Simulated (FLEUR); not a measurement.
**MnPt: magnetism against the ratio c/a**

How does the ratio c/a change the magnetic state of MnPt?

Method: PBE; all-electron FLAPW, Dirac cores, scalar-relativistic bands, in FLEUR MaX-R8.1.

## (1) Set-up

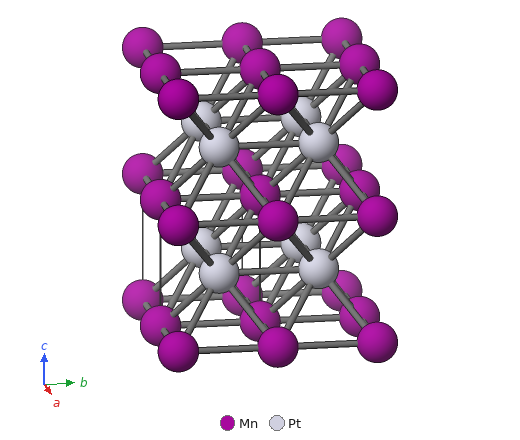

Start, viewed slightly off an axis; manganese purple, platinum light grey. 2×2×2 cells are drawn. Some periodic images of atoms are drawn too.

As a file:

```cif
data_structure
_symmetry_space_group_name_H-M 'P4/mmm'
_symmetry_Int_Tables_number 123
_cell_length_a 2.8300
_cell_length_b 2.8300
_cell_length_c 3.6600
_cell_angle_alpha 90.000
_cell_angle_beta 90.000
_cell_angle_gamma 90.000
_cell_volume 29.31
loop_
_atom_site_label
_atom_site_type_symbol
_atom_site_symmetry_multiplicity
_atom_site_Wyckoff_symbol
_atom_site_fract_x
_atom_site_fract_y
_atom_site_fract_z
_atom_site_occupancy
Mn1 Mn 1 a 0.00000 0.00000 0.00000 1
Pt1 Pt 1 d 0.50000 0.50000 0.50000 1
```

## (2) Factor 1, start ferro +

The scan starts at the cell as given.

Lengths along (0, 0, 1) take the factor and those normal to it its inverse root, so the volume stays. Atoms keep their fractional places. Spheres, Kmax and the mesh are the same at all points, the spheres being those of the tightest cell. inpgen writes inp.xml from crystal.txt; cutoffs, mixing, functional, smearing and local orbitals are then set in the file. The k list default-1 (kpts.xml, not shown) is a Γ-centred 10×10×10 mesh; where the ranks do not divide the number of points, some are split in two of half the weight.

File inp.xml:

```
<?xml version="1.0" encoding="UTF-8" standalone="no"?>
<fleurInput fleurInputVersion="0.39">
   <comment>
      MnPt
   </comment>
   <calculationSetup>
      <cutoffs Kmax="3.6" Gmax="10.8" GmaxXC="10.8" numbands="0"/>
      <scfLoop itmax="110" minDistance="0.00002" maxIterBroyd="15" imix="Anderson" alpha="0.05" precondParam="0.0" spinf="2.0" sdNocoIR="T"/>
      <coreElectrons ctail="T" frcor="F" kcrel="0" coretail_lmax="0"/>
      <xcFunctional name="pbe" relativisticCorrections="F"/>
      <magnetism jspins="2"/>
      <soc l_soc="F" theta="0.0" phi="0.0" spav="F"/>
      <expertModes spex="0" secvar="F"/>
      <geometryOptimization l_f="F" forcealpha="1.0" forcemix="BFGS" epsdisp="0.00001" epsforce="0.00001"/>
      <ldaU l_linMix="F" mixParam="0.05" spinf="1.0"/>
   </calculationSetup>
   <cell>
      <bzIntegration valenceElectrons="31.0" mode="hist" fermiSmearingEnergy="0.00183747">
         <kPointListSelection listName="default-1"/>
         <xi:include xmlns:xi="http://www.w3.org/2001/XInclude" href="kpts.xml"> </xi:include>
      </bzIntegration>
      <xi:include xmlns:xi="http://www.w3.org/2001/XInclude" href="sym.xml"> </xi:include>
      <bulkLattice scale="1.0">
         <bravaisMatrix>
            <row-1>    5.3479249326179996     0.0000000000000000     0.0000000000000000</row-1>
            <row-2>    0.0000000000000000     5.3479249326179996     0.0000000000000000</row-2>
            <row-3>    0.0000000000000000     0.0000000000000000     6.9163976160359999</row-3>
         </bravaisMatrix>
      </bulkLattice>
   </cell>
   <atomSpecies>
      <species name="Manganese 3.500" element="Mn" atomicNumber="25">
         <mtSphere radius="2.47" gridPoints="817" logIncrement="0.015"/>
         <atomicCutoffs lmax="10" lnonsphr="8"/>
         <electronConfig flipSpins="F">
            <coreConfig>(1s1/2) (2s1/2) (2p1/2) (2p3/2)</coreConfig>
            <valenceConfig>(3s1/2) (3p1/2) (3p3/2) (4s1/2) (3d3/2) (3d5/2)</valenceConfig>
            <stateOccupation state="(3d3/2)" spinUp="1.25" spinDown="0.75"/>
            <stateOccupation state="(3d5/2)" spinUp="3.0" spinDown="0.0"/>
         </electronConfig>
         <energyParameters s="4" p="4" d="3" f="4"/>
         <lo type="SCLO" l="0" n="3" eDeriv="0"/>
         <lo type="SCLO" l="1" n="3" eDeriv="0"/>
      </species>
      <species name="Platinum (Pt)" element="Pt" atomicNumber="78">
         <mtSphere radius="2.47" gridPoints="817" logIncrement="0.016"/>
         <atomicCutoffs lmax="10" lnonsphr="8"/>
         <electronConfig flipSpins="F">
            <coreConfig>(1s1/2) (2s1/2) (2p1/2) (2p3/2) (3s1/2) (3p1/2) (3p3/2) (4s1/2) (3d3/2) (3d5/2) (4p1/2) (4p3/2) (5s1/2) (4d3/2) (4d5/2) (4f5/2) (4f7/2)</coreConfig>
            <valenceConfig>(5p1/2) (5p3/2) (6s1/2) (5d3/2) (5d5/2)</valenceConfig>
            <stateOccupation state="(6s1/2)" spinUp="0.500000" spinDown="0.500000"/>
            <stateOccupation state="(5d3/2)" spinUp="1.800000" spinDown="1.800000"/>
            <stateOccupation state="(5d5/2)" spinUp="2.700000" spinDown="2.700000"/>
         </electronConfig>
         <energyParameters s="6" p="6" d="5" f="5"/>
         <lo type="SCLO" l="1" n="5" eDeriv="0"/>
      </species>
   </atomSpecies>
   <atomGroups>
      <atomGroup species="Manganese 3.500">
         <relPos label="                   1">.0000000000 .0000000000 .0000000000</relPos>
         <force calculate="T" relaxXYZ="TTT"/>
      </atomGroup>
      <atomGroup species="Platinum (Pt)">
         <relPos label="                   2">1.000/2.000 1.000/2.000 1.000/2.000</relPos>
         <force calculate="T" relaxXYZ="TTT"/>
      </atomGroup>
   </atomGroups>
   <output dos="F" band="F" slice="F">
      <bandDOS minEnergy="-.5*Htr" maxEnergy="0.5*Htr" sigma="0.015" storeEVData="T"/>
      <plotting iplot="0" polar="F">
         <plot TwoD="T" vec1="  1.0  0.0  0.0" vec2="  0.0  1.0  0.0" vec3="  0.0  0.0  1.0" zero="  0.0  0.0  0.0" file="plot"/>
      </plotting>
      <moessbauerParams electricFieldGradient="F" isomerShift="F" coreHyperfine="F" valenceHyperfine="F"/>
   </output>
</fleurInput>
```

File crystal.txt:

```
MnPt
&input film=F cartesian=F /
2.83000000000  0.00000000000  0.00000000000
0.00000000000  2.83000000000  0.00000000000
0.00000000000  0.00000000000  3.66000000000
1.8897261246
1.0 1.0 1.0

2
25 0.00000000000  0.00000000000  0.00000000000 : 3.500
78 0.50000000000  0.50000000000  0.50000000000

&kpt div1=10 div2=10 div3=10 gamma=T /
```

Launch:

```console
> OMP_NUM_THREADS=1 inpgen -f crystal.txt > inpgen.log  # inp.xml is then edited as shown
> OMP_NUM_THREADS=1 mpirun -n 4 fleur_MPI > fleur.log
```

Output:

```text
Welcome to FLEUR        (www.flapw.de)
      MaX-Release 8.1          (www.max-centre.eu)

 ========== k-point set info ==========
 Selected k-point list: default-1
 k-point list type: mesh
 0 x 0 x 0
 Number of k points: 128

 ------------Calculation Setup---------------------------
 Number of MPI-tasks      :            4
 Number of PE/node        :            4
 Number of OMP-threads    :            1
 k-points in parallel     :            4
 pe's per k-point         :            1
 No of k-point loops      :           32
 Eigenvalue solver        :       lapack
 Number of basis functions:          180
 Approximate size of matrices (H+S) per k-point:         0.000 GB
 --------------------------------------------------------
 Iteration:     1   Distance:      29.30421963 me/bohr^3
 Iteration:     2   Distance:      16.20115719 me/bohr^3
 Iteration:     3   Distance:      10.89112761 me/bohr^3
 Iteration:     4   Distance:       8.02355350 me/bohr^3
 Iteration:     5   Distance:       8.06282331 me/bohr^3
 Iteration:     6   Distance:       8.78897363 me/bohr^3
 Iteration:     7   Distance:       2.60171570 me/bohr^3
 Iteration:     8   Distance:       2.36827995 me/bohr^3
 Iteration:     9   Distance:       0.80258363 me/bohr^3
 Iteration:    10   Distance:       0.52100107 me/bohr^3
 Iteration:    11   Distance:       0.09310987 me/bohr^3
 Iteration:    12   Distance:       0.07784835 me/bohr^3
 Iteration:    13   Distance:       0.03117463 me/bohr^3
 Iteration:    14   Distance:       0.03039386 me/bohr^3
 Iteration:    15   Distance:       0.00448376 me/bohr^3
 Iteration:    16   Distance:       0.00434757 me/bohr^3
 Iteration:    17   Distance:       0.00392064 me/bohr^3
 Iteration:    18   Distance:       0.00085831 me/bohr^3
 Iteration:    19   Distance:       0.00028521 me/bohr^3
 Iteration:    20   Distance:       0.00011709 me/bohr^3
 Iteration:    21   Distance:       0.00010292 me/bohr^3
 Iteration:    22   Distance:       0.00003769 me/bohr^3
 Iteration:    23   Distance:       0.00001400 me/bohr^3

 ********************************************************************
 Run finished successfully
 Stop message:
   all done
 ********************************************************************

--- out.xml (last complete iteration) ---
<iteration numberForCurrentRun="   23" overallNumber="   23">
         [... left out ...]
         <bandgap value="0.0108806908" units="eV"/>
         <sumValenceSingleParticleEnergies value="-17.2833288216" units="Htr"/>
         <FermiEnergy value="0.4069711620" units="Htr"/>
         <valenceDensity>
            <mtCharges spin="1">
               <mtCharge atomType="1" total="8.8949749" s="1.2054144" p="3.2155602" d="4.4426145" f="0.0235507"/>
               <mtCharge atomType="2" total="7.4250785" s="0.2482915" p="3.1616523" d="3.9875182" f="0.0215925"/>
            </mtCharges>
            <mtCharges spin="2">
               <mtCharge atomType="1" total="5.0788816" s="1.1846058" p="3.1991072" d="0.6680495" f="0.0204027"/>
               <mtCharge atomType="2" total="7.0410512" s="0.2766405" p="3.1862564" d="3.5628835" f="0.0123266"/>
            </mtCharges>
            <spinDependentCharge spin="1" total="17.6154578" interstitial="1.2954045" mtSpheres="16.3200533"/>
            <spinDependentCharge spin="2" total="13.3845422" interstitial="1.2646094" mtSpheres="12.1199328"/>
            <totalCharge value="31.0000000000"/>
         </valenceDensity>
         [... left out ...]
         <magneticMomentsInMTSpheres units="muBohr">
            <globalMagMoment atomType="1" vec="0.00000   0.00000   3.81609"/>
            <localMagMoment atomType="1" vec="0.00000   0.00000   3.81609"/>
            <globalMagMoment atomType="2" vec="0.00000   0.00000   0.38403"/>
            <localMagMoment atomType="2" vec="0.00000   0.00000   0.38403"/>
         </magneticMomentsInMTSpheres>
         [... left out ...]
         <totalEnergy value="   -19605.4077369955" units="Htr">
            <sumOfEigenvalues value="   -11998.9288458707">
               <coreElectrons value="-11981.6455170492"/>
               <valenceElectrons value="-17.2833288216"/>
            </sumOfEigenvalues>
            <densityCoulombPotentialIntegral value="-33747.4528624921"/>
            <densityEffectivePotentialIntegral value="-34283.0507148922"/>
            <chargeDenXCDenIntegral value="-409.7117050031"/>
            <FockExchangeEnergyValence value="0.0000000000"/>
            <FockExchangeEnergyCore value="0.0000000000"/>
         [... left out ...]
            <tkbTimesEntropy value="0.0003083349"/>
            <freeEnergy value="-19605.4080453304"/>
            <extrapolationTo0K value="-19605.4078911629"/>
         </totalEnergy>
         <densityConvergence units="me/bohr^3">
            <chargeDensity spin="1" distance="0.0000072172"/>
            <chargeDensity spin="2" distance="0.0000092393"/>
            <overallChargeDensity distance="0.0000088870"/>
            <spinDensity distance="0.0000139973"/>
         </densityConvergence>
      </iteration>
```

Run time: 33 s. Hardware: 4 MPI ranks of Arm Neoverse V1, shared host; peak memory 0.25 GiB; 2.2 min of CPU time.

Spin moment in the muffin-tin sphere by atom:

| atom | spin moment in the muffin-tin sphere (μB) |
| --- | --- |
| Mn1 | 3.82 |
| Pt2 | 0.38 |

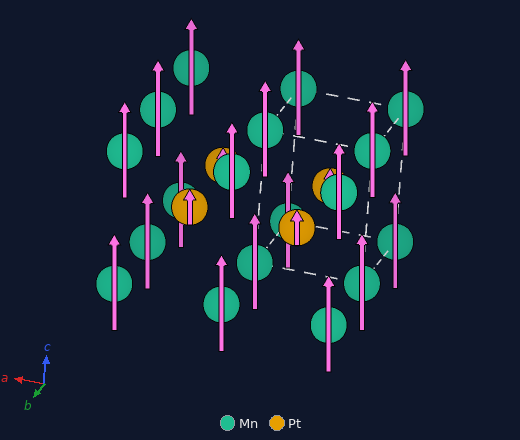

Spin moment in the muffin-tin sphere as arrows, the longest 3.82 μB. Up and down stand for the sign. Arrows give size and sign along the axis of quantisation, drawn up and down the page. Each arrow also spans its atom, so small moments look longer than they are. 2×2×1 cells are drawn. Some periodic images of atoms are drawn too.

Numbers from this step:

| Property | Result |
| --- | --- |
| free energy | -533490.3308 eV |
| program's band gap on this mesh (in a metal only a level spacing) | 0.01088 eV |
| magnetization | 4.231 μB |
| final state | ferromagnetic |

After 23 cycles the largest moment stands at 3.82 μB.

## (3) Factor 1, start antiferro q=(1/2,1/2,0) +-

The k list default-1 (kpts.xml, not shown) is a Γ-centred 5×10×10 mesh.

inp.xml: that of step 2 with these lines changed.

```diff
@@ -17,3 +17,3 @@
    <cell>
-      <bzIntegration valenceElectrons="31.0" mode="hist" fermiSmearingEnergy="0.00183747">
+      <bzIntegration valenceElectrons="62.0" mode="hist" fermiSmearingEnergy="0.00183747">
          <kPointListSelection listName="default-1"/>
@@ -24,4 +24,4 @@
          <bravaisMatrix>
-            <row-1>    5.3479249326179996     0.0000000000000000     0.0000000000000000</row-1>
-            <row-2>    0.0000000000000000     5.3479249326179996     0.0000000000000000</row-2>
+            <row-1>   10.6958498652359992     0.0000000000000000     0.0000000000000000</row-1>
+            <row-2>    5.3479249326179996     5.3479249326179996     0.0000000000000000</row-2>
             <row-3>    0.0000000000000000     0.0000000000000000     6.9163976160359999</row-3>
@@ -39,2 +39,15 @@
             <stateOccupation state="(3d5/2)" spinUp="3.0" spinDown="0.0"/>
+         </electronConfig>
+         <energyParameters s="4" p="4" d="3" f="4"/>
+         <lo type="SCLO" l="0" n="3" eDeriv="0"/>
+         <lo type="SCLO" l="1" n="3" eDeriv="0"/>
+      </species>
+      <species name="Manganese -3.500" element="Mn" atomicNumber="25">
+         <mtSphere radius="2.47" gridPoints="817" logIncrement="0.015"/>
+         <atomicCutoffs lmax="10" lnonsphr="8"/>
+         <electronConfig flipSpins="F">
+            <coreConfig>(1s1/2) (2s1/2) (2p1/2) (2p3/2)</coreConfig>
+            <valenceConfig>(3s1/2) (3p1/2) (3p3/2) (4s1/2) (3d3/2) (3d5/2)</valenceConfig>
+            <stateOccupation state="(3d3/2)" spinUp="0.75" spinDown="1.25"/>
+            <stateOccupation state="(3d5/2)" spinUp="0.0" spinDown="3.0"/>
          </electronConfig>
@@ -63,4 +76,9 @@
       </atomGroup>
+      <atomGroup species="Manganese -3.500">
+         <relPos label="                   2">1.000/2.000 .0000000000 .0000000000</relPos>
+         <force calculate="T" relaxXYZ="TTT"/>
+      </atomGroup>
       <atomGroup species="Platinum (Pt)">
-         <relPos label="                   2">1.000/2.000 1.000/2.000 1.000/2.000</relPos>
+         <relPos label="                   3">.0000000000 1.000/2.000 1.000/2.000</relPos>
+         <relPos label="                   4">1.000/2.000 1.000/2.000 1.000/2.000</relPos>
          <force calculate="T" relaxXYZ="TTT"/>
```

File crystal.txt:

```
MnPt
&input film=F cartesian=F /
5.66000000000  0.00000000000  0.00000000000
2.83000000000  2.83000000000  0.00000000000
0.00000000000  0.00000000000  3.66000000000
1.8897261246
1.0 1.0 1.0

4
25 0.00000000000  0.00000000000  0.00000000000 : 3.500
25 0.50000000000  0.00000000000  0.00000000000 : -3.500
78 0.00000000000  0.50000000000  0.50000000000
78 0.50000000000  0.50000000000  0.50000000000

&kpt div1=5 div2=10 div3=10 gamma=T /
```

Output:

```text
[banner, memory and clock lines left out]
Welcome to FLEUR        (www.flapw.de)
      MaX-Release 8.1          (www.max-centre.eu)

 ========== k-point set info ==========
 Selected k-point list: default-1
 k-point list type: mesh
 5 x 10 x 10
 Number of k points: 108

 [... set-up left out ...]
 Iteration:     1   Distance:      24.75826342 me/bohr^3
 Iteration:     2   Distance:      15.64506222 me/bohr^3
 Iteration:     3   Distance:      10.77675271 me/bohr^3
 Iteration:     4   Distance:       6.88532444 me/bohr^3
 Iteration:     5   Distance:       5.49504155 me/bohr^3
 Iteration:     6   Distance:       3.89245415 me/bohr^3
 Iteration:     7   Distance:       1.89169575 me/bohr^3
 Iteration:     8   Distance:       0.57432101 me/bohr^3
[... lines left out ...]
 Iteration:    18   Distance:       0.00096998 me/bohr^3
 Iteration:    19   Distance:       0.00051345 me/bohr^3
 Iteration:    20   Distance:       0.00019008 me/bohr^3
 Iteration:    21   Distance:       0.00017923 me/bohr^3
 Iteration:    22   Distance:       0.00004038 me/bohr^3
 Iteration:    23   Distance:       0.00000899 me/bohr^3

 ********************************************************************
 Run finished successfully
 Stop message:
   all done
 ********************************************************************

--- out.xml (last complete iteration) ---
<iteration numberForCurrentRun="   23" overallNumber="   23">
         [... left out ...]
         <bandgap value="0.0000000025" units="eV"/>
         <sumValenceSingleParticleEnergies value="-34.7920101248" units="Htr"/>
         <FermiEnergy value="0.4259582780" units="Htr"/>
         [... left out ...]
         <magneticMomentsInMTSpheres units="muBohr">
            <globalMagMoment atomType="1" vec="0.00000   0.00000   3.76497"/>
            <globalMagMoment atomType="2" vec="0.00000   0.00000  -3.76497"/>
            <globalMagMoment atomType="3" vec="0.00000   0.00000   0.00000"/>
         </magneticMomentsInMTSpheres>
         [... left out ...]
         <totalEnergy value="   -39210.8406503281" units="Htr">
            <sumOfEigenvalues value="   -23998.2998508183">
               <coreElectrons value="-23963.5078406934"/>
               <valenceElectrons value="-34.7920101248"/>
            </sumOfEigenvalues>
         [... left out ...]
            <freeEnergy value="-39210.8408332645"/>
            <extrapolationTo0K value="-39210.8407417963"/>
         </totalEnergy>
         <densityConvergence units="me/bohr^3">
            <chargeDensity spin="1" distance="0.0000056943"/>
            <chargeDensity spin="2" distance="0.0000056725"/>
            <overallChargeDensity distance="0.0000089911"/>
            <spinDensity distance="0.0000069544"/>
         </densityConvergence>
      </iteration>
```

The job ended after 2 min (4 MPI ranks; peak memory 0.4 GiB; 7.9 min of CPU time).

Spin moment in the muffin-tin sphere by atom:

| atom | spin moment in the muffin-tin sphere (μB) |
| --- | --- |
| Mn1 | 3.77 |
| Mn2 | -3.77 |
| Pt3 | 0.00 |
| Pt4 | 0.00 |

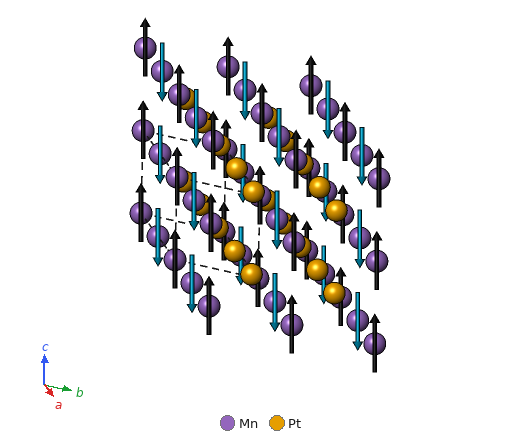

Spin moment in the muffin-tin sphere as arrows, the longest 3.77 μB. Up and down stand for the sign. Arrows give size and sign along the axis of quantisation, drawn up and down the page. The two directions have two colours. 2×2×2 cells are drawn. Some periodic images of atoms are drawn too.

Numbers from this step:

| Quantity | Value |
| --- | --- |
| free energy | -1066981.3349 eV |
| program's band gap on this mesh (in a metal only a level spacing) | 2.50e-9 eV |
| magnetization | 0 μB |
| final state | antiferromagnetic |

After 23 cycles the largest moment stands at 3.76 μB.

[end of part 1 of 2]

[Logs and program files are shortened in this print: banners, set-up blocks, solver, clock and traceback lines can be left out without a mark of their own.]

[Logs are printed without paths, hosts, clocks, repeated set-up lines and the standing remarks that a program may print on its own settings, such as how far it seeks lower states.]

[Hosts, paths, dates, database ids (printed as entryN), source tags and the programs' standing remarks are cut or masked in the printed files.]

[Where a cell is said to come from a database of computed structures, the database is the Materials Project.]
